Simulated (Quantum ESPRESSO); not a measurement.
The system is KI, space group Fm-3m.

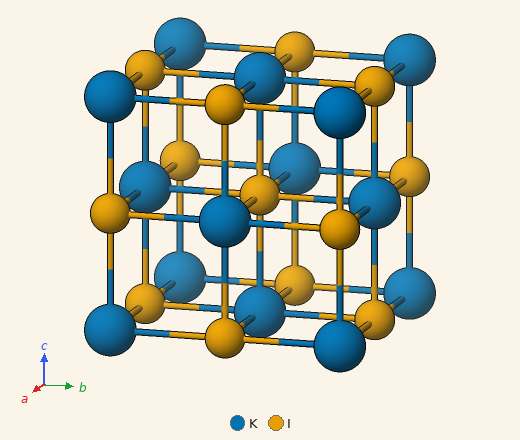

The structure (potassium blue, iodine orange). Some periodic images of atoms are drawn too.

It takes space group Fm-3m (No. 225, cubic). Conventional cell: a = 6.817 Å, b = 6.817 Å, c = 6.817 Å, α = 90.00°, β = 90.00°, γ = 90.00°. Nearest to K lie 6 I at 3.41 Å. I has 6 K at 3.41 Å nearest. Farther neighbours and most contacts between anions are not listed.

```
K I
1.0
    -3.40868    0.00000    3.40868
     0.00000    3.40868    3.40868
    -3.40868    3.40868    0.00000
K I
1 1
Cartesian
  0.0000 0.0000 0.0000
  -3.4087 3.4087 3.4087
```

Computed with Quantum ESPRESSO 7.5: DFT LDA, scalar-relativistic, plane waves, PseudoDojo norm-conserving pseudopotentials. Settings: cutoff 79 Ry, 8×8×8 k-mesh, fixed occupations, acoustic sum rule “simple”.

Degenerate modes summed, no LO-TO term.

Q: Predict the infrared spectrum.

2 atoms give 3 optical modes at Γ; symmetry groups them and decides which can show, and 1 distinct line is stronger than 1 % of the strongest. The crystal has an inversion centre, so only odd (u) modes absorb infrared light. The strongest infrared line lies at 115 cm⁻¹ (T1u).

Lines of the infrared spectrum (strongest = 100):

| position (cm⁻¹) | lines merged | label | IR intensity, relative |
| --- | --- | --- | --- |
| 115 | 3 | T1u | 100 |

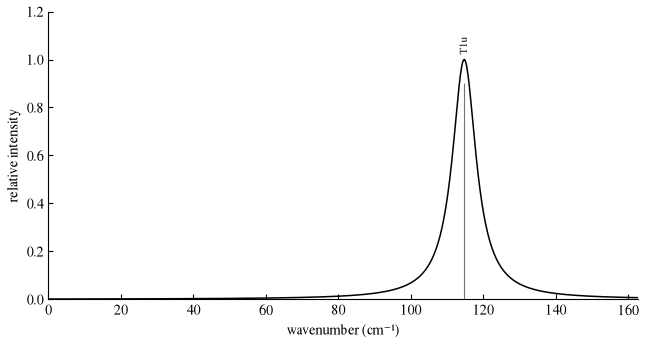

The infrared spectrum, broadened with Lorentzians of width 8 cm⁻¹; bars mark the lines.

Wall times in the study that this comes from, which may hold more runs than are used here (LDA, KI, 2 atoms, k-mesh 8×8×8, cutoff 79 Ry), on shared hosts:

| program | run | hardware | wall time |
| --- | --- | --- | --- |
| Quantum ESPRESSO's pw.x | SCF | 4 MPI ranks of Arm Neoverse V2 | 13 s |
| Quantum ESPRESSO's ph.x | phonons by linear response | 4 MPI ranks of Arm Neoverse V2 | 3.8 min |
| Quantum ESPRESSO's dynmat.x | zone-centre modes, IR and Raman | 1 thread of Arm Neoverse V2 | 0.47 s |

Each time is that of one step. Some steps read the files of earlier runs, which need not all be listed here.

[Host names and launcher messages were left out of these logs when they were recorded.]

[Logs are printed without paths, hosts, clocks, repeated set-up lines and the standing remarks that a program may print on its own settings, such as how far it seeks lower states.]

[Hosts, paths, dates, database ids (printed as entryN), source tags and the programs' standing remarks are cut or masked in the printed files.]
